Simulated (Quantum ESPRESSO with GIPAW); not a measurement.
# Strain and magnetic shielding in Al₂O₃

Al₂O₃, hexagonal, space group P6̄m2 (No. 187). Shieldings were computed by the GIPAW method with PBEsol in Quantum ESPRESSO, with the atoms relaxed in each cell. The cell was strained in the basal plane alone, with the height of the cell held, from −2.0 to 2.0 %. Lines are parabolas through the points.

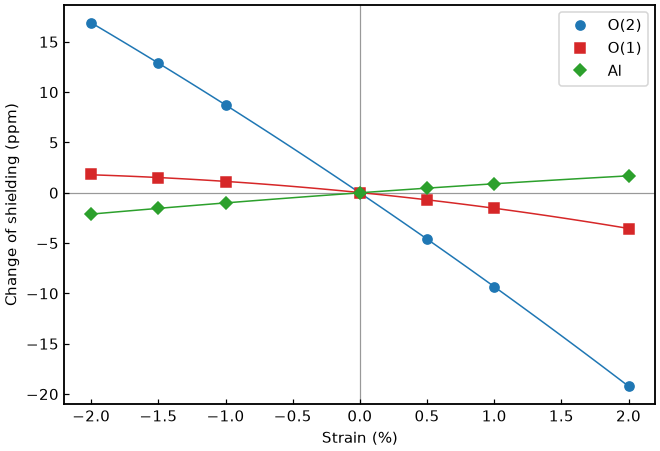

O(2) moves most, by −9.0 ppm for 1 % of strain near zero. Less shielding means a higher shift, so its line moves to the left in the spectrum as the crystal is stretched. Al moves the other way. Zero strain is the given cell, which needn't be this functional's own rest cell. This is not the usual form of Al₂O₃, which has the space group R3̄c.

Measured cost of this study's runs, whether or not they are used above (PBEsol, Al2O3, 5 atoms, k-mesh 7×7×2, cutoff 55 Ry), all on 4 MPI ranks of Arm Neoverse V2, shared host:

| program | run | runs | wall time |
| --- | --- | --- | --- |
| Quantum ESPRESSO's pw.x | SCF | 7 | 18 to 30 s each |
| Quantum ESPRESSO's gipaw.x | NMR shieldings | 7 | 61 to 86 s each |

Each time is that of one step. Some steps read the files of earlier runs, which need not all be listed here.

[This study's Quantum ESPRESSO runs used a patched development version (8.0dev).]
